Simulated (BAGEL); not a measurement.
# C3H8 (SMILES CCC): HF/def2-SVP (density fitting with qzvpp-jkfit)

What is the vertical ionisation energy of C3H8 at HF/def2-SVP (density fitting with qzvpp-jkfit)? 

The calculation is run with BAGEL 1.2.2.

**Experimental background.**

From NIST CCCBDB, for the gas: dipole moment 0.08 D.

The runs below are set against these values where they give the same quantity.

## 1. Starting point

C3H8 has 11 atoms, charge 0, and is taken as a singlet. SMILES: `CCC`. The shape is that of a PBE0-D4/def2-TZVP optimisation.

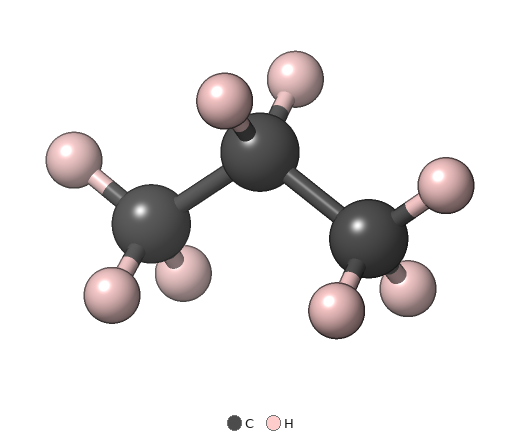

Viewed from a chosen angle; carbon dark grey, hydrogen pink.

## 2. A single-point energy at HF/def2-SVP (density fitting with qzvpp-jkfit)

The input, calc.json:

```json
{ "bagel" : [

{
  "title" : "molecule",
  "basis" : "svp",
  "df_basis" : "qzvpp-jkfit",
  "angstrom" : true,
  "geometry" : [
    { "atom" : "C", "xyz" : [      -0.832500,       0.724300,      -0.658500 ] },
    { "atom" : "C", "xyz" : [      -0.124000,       0.185100,       0.572600 ] },
    { "atom" : "C", "xyz" : [       0.924300,      -0.861400,       0.234500 ] },
    { "atom" : "H", "xyz" : [      -1.340400,      -0.077400,      -1.202300 ] },
    { "atom" : "H", "xyz" : [      -0.122300,       1.189000,      -1.348600 ] },
    { "atom" : "H", "xyz" : [      -1.581700,       1.475200,      -0.396800 ] },
    { "atom" : "H", "xyz" : [       0.347000,       1.012100,       1.114700 ] },
    { "atom" : "H", "xyz" : [      -0.861000,      -0.244700,       1.259400 ] },
    { "atom" : "H", "xyz" : [       1.423000,      -1.237800,       1.130800 ] },
    { "atom" : "H", "xyz" : [       1.692700,      -0.448800,      -0.425700 ] },
    { "atom" : "H", "xyz" : [       0.475000,      -1.715700,      -0.280200 ] }
  ]
},

{ "title" : "hf" },

{ "title" : "print", "file" : "orbitals.molden", "orbitals" : true }

]}
```

Run with:

```bash
BAGEL_NUM_THREADS=1 BAGEL calc.json > calc.out
```

Standard output:

```text
* using 1 threads per process

  ===============================================================
  ===============================================================

  *** Geometry ***

  { "atom" : "C", "xyz" : [     -1.573197,      1.368729,     -1.244385 ] },
  { "atom" : "C", "xyz" : [     -0.234326,      0.349788,      1.082057 ] },
  { "atom" : "C", "xyz" : [      1.746674,     -1.627810,      0.443141 ] },
  { "atom" : "H", "xyz" : [     -2.532989,     -0.146265,     -2.272018 ] },
  { "atom" : "H", "xyz" : [     -0.231114,      2.246884,     -2.548485 ] },
  { "atom" : "H", "xyz" : [     -2.988980,      2.787724,     -0.749843 ] },
  { "atom" : "H", "xyz" : [      0.655735,      1.912592,      2.106478 ] },
  { "atom" : "H", "xyz" : [     -1.627054,     -0.462416,      2.379921 ] },
  { "atom" : "H", "xyz" : [      2.689080,     -2.339103,      2.136902 ] },
  { "atom" : "H", "xyz" : [      3.198739,     -0.848109,     -0.804456 ] },
  { "atom" : "H", "xyz" : [      0.897620,     -3.242203,     -0.529501 ] },

  Number of auxiliary basis functions:      369

  Since a DF basis is specified, we compute 2- and 3-index integrals:
    o Being stored without compression. Storage requirement is 0.020 GB

  Number of basis functions:       82
  Number of electrons      :       26

    * METHOD: MOLECULE                             0.15

  *** RHF ***

  === Nuclear Repulsion ===
    82.7890005473

      * DIIS with orbital gradients will be used.

  === RHF iteration (svp) ===
      0       -118.04475384          0.01682440           0.03
      1       -118.16066700          0.00738345           0.03
      2       -118.18080977          0.00155382           0.03
      3       -118.18205983          0.00019273           0.03
      4       -118.18207920          0.00005599           0.03
      5       -118.18208112          0.00001090           0.03
      6       -118.18208120          0.00000243           0.03
      7       -118.18208121          0.00000046           0.03
      8       -118.18208121          0.00000012           0.03
      9       -118.18208121          0.00000004           0.03
     10       -118.18208121          0.00000001           0.03
     11       -118.18208121          0.00000000           0.03
    * SCF iteration converged.

    * Permanent dipole moment:
           (    0.004307,    -0.006394,    -0.019714) a.u.

    * METHOD: HF                                   0.47

    * METHOD: PRINT                                0.02

  ===============================================================
```

Run time: 0.76 s. Hardware: 1 thread of Arm Neoverse V1, shared host.

## 3. The doublet cation, same level

The input, calc.json:

```json
{ "bagel": [

{
  "title": "molecule",
  "basis": "svp",
  "df_basis": "qzvpp-jkfit",
  "angstrom": true,
  "geometry": [
    { "atom": "C", "xyz": [   -0.832500,    0.724300,   -0.658500 ] },
    { "atom": "C", "xyz": [   -0.124000,    0.185100,    0.572600 ] },
    { "atom": "C", "xyz": [    0.924300,   -0.861400,    0.234500 ] },
    { "atom": "H", "xyz": [   -1.340400,   -0.077400,   -1.202300 ] },
    { "atom": "H", "xyz": [   -0.122300,    1.189000,   -1.348600 ] },
    { "atom": "H", "xyz": [   -1.581700,    1.475200,   -0.396800 ] },
    { "atom": "H", "xyz": [    0.347000,    1.012100,    1.114700 ] },
    { "atom": "H", "xyz": [   -0.861000,   -0.244700,    1.259400 ] },
    { "atom": "H", "xyz": [    1.423000,   -1.237800,    1.130800 ] },
    { "atom": "H", "xyz": [    1.692700,   -0.448800,   -0.425700 ] },
    { "atom": "H", "xyz": [    0.475000,   -1.715700,   -0.280200 ] }
  ]
},
{ "title": "uhf", "charge": 1, "nopen": 1 },
{ "title": "print", "file": "orbitals.molden", "orbitals": true }

]}
```

Run with:

```bash
BAGEL_NUM_THREADS=1 BAGEL calc.json > calc.out
```

Standard output:

```text
* using 1 threads per process

  ===============================================================
  ===============================================================

  *** Geometry ***

  { "atom" : "C", "xyz" : [     -1.573197,      1.368729,     -1.244385 ] },
  { "atom" : "C", "xyz" : [     -0.234326,      0.349788,      1.082057 ] },
  { "atom" : "C", "xyz" : [      1.746674,     -1.627810,      0.443141 ] },
  { "atom" : "H", "xyz" : [     -2.532989,     -0.146265,     -2.272018 ] },
  { "atom" : "H", "xyz" : [     -0.231114,      2.246884,     -2.548485 ] },
  { "atom" : "H", "xyz" : [     -2.988980,      2.787724,     -0.749843 ] },
  { "atom" : "H", "xyz" : [      0.655735,      1.912592,      2.106478 ] },
  { "atom" : "H", "xyz" : [     -1.627054,     -0.462416,      2.379921 ] },
  { "atom" : "H", "xyz" : [      2.689080,     -2.339103,      2.136902 ] },
  { "atom" : "H", "xyz" : [      3.198739,     -0.848109,     -0.804456 ] },
  { "atom" : "H", "xyz" : [      0.897620,     -3.242203,     -0.529501 ] },

  Number of auxiliary basis functions:      369

  Since a DF basis is specified, we compute 2- and 3-index integrals:
    o Being stored without compression. Storage requirement is 0.020 GB

  Number of basis functions:       82
  Number of electrons      :       26

    * METHOD: MOLECULE                             0.15

  *** Open-shell HF ***

  === Nuclear Repulsion ===
    82.7890005473

      * DIIS with orbital gradients will be used.

  === UHF iteration (svp) ===
      0       -117.64737500          0.02421108           0.06
      1       -117.73775273          0.00867286           0.06
      2       -117.74750260          0.00349077           0.06
      3       -117.74947906          0.00131309           0.06
      4       -117.75056135          0.00084368           0.06
      5       -117.75117947          0.00053991           0.06
      6       -117.75160800          0.00008427           0.06
      7       -117.75162115          0.00003349           0.06
      8       -117.75162544          0.00001353           0.06
      9       -117.75162678          0.00000512           0.06
     10       -117.75162702          0.00000131           0.06
     11       -117.75162704          0.00000052           0.06
     12       -117.75162704          0.00000029           0.06
     13       -117.75162705          0.00000020           0.06
     14       -117.75162705          0.00000019           0.06
     15       -117.75162705          0.00000019           0.06
     16       -117.75162705          0.00000019           0.07
     17       -117.75162705          0.00000018           0.06
     18       -117.75162705          0.00000017           0.06
     19       -117.75162705          0.00000014           0.06
     20       -117.75162705          0.00000012           0.06
     21       -117.75162705          0.00000011           0.07
     22       -117.75162705          0.00000010           0.06
     23       -117.75162705          0.00000009           0.06
     24       -117.75162705          0.00000007           0.06
     25       -117.75162705          0.00000006           0.06
     26       -117.75162705          0.00000004           0.06
     27       -117.75162705          0.00000003           0.06
     28       -117.75162705          0.00000002           0.06
     29       -117.75162705          0.00000002           0.07
     30       -117.75162705          0.00000002           0.06
     31       -117.75162705          0.00000002           0.06
     32       -117.75162705          0.00000002           0.06
     33       -117.75162705          0.00000002           0.06
     34       -117.75162705          0.00000002           0.06
     35       -117.75162705          0.00000002           0.06
     36       -117.75162705          0.00000002           0.06
     37       -117.75162705          0.00000002           0.06
     38       -117.75162705          0.00000002           0.06
     39       -117.75162705          0.00000001           0.06
     40       -117.75162705          0.00000001           0.06
     41       -117.75162705          0.00000001           0.06
     42       -117.75162705          0.00000001           0.06
    * SCF iteration converged.

    * S^2 (UHF) is 0.7656

    * Permanent dipole moment:
           (    0.115419,    -0.172442,    -0.533698) a.u.

    * METHOD: UHF                                  2.83

    * METHOD: PRINT                                0.02

  ===============================================================
```

It took 3.3 s on 1 thread of Arm Neoverse V1, shared host.

## 4. Outcome

Level: HF/def2-SVP (density fitting with qzvpp-jkfit).

| quantity | value |
| --- | --- |
| singlet C3H8: total energy | -118.18208 Eh |
| singlet C3H8: dipole moment | 0.05 D |
| singlet C3H8: HOMO energy | -12.71 eV |
| singlet C3H8: LUMO energy | 4.77 eV |
| singlet C3H8: HOMO–LUMO gap | 17.48 eV |
| doublet cation: total energy | -117.75163 Eh |
| doublet cation: ⟨S²⟩ | 0.766 |
| vertical ionisation energy (to the doublet cation) | 11.713 eV |

What this shows: Removing an electron at fixed nuclei costs 11.71 eV (1130 kJ/mol). −ε(HOMO) before ionisation, 12.71 eV, is 1.00 eV above this ionisation energy. At HF/def2-SVP: Experiment gives 0.08 D for the dipole moment (NIST CCCBDB), so the computed value is 0.03 D (33 %) too low.
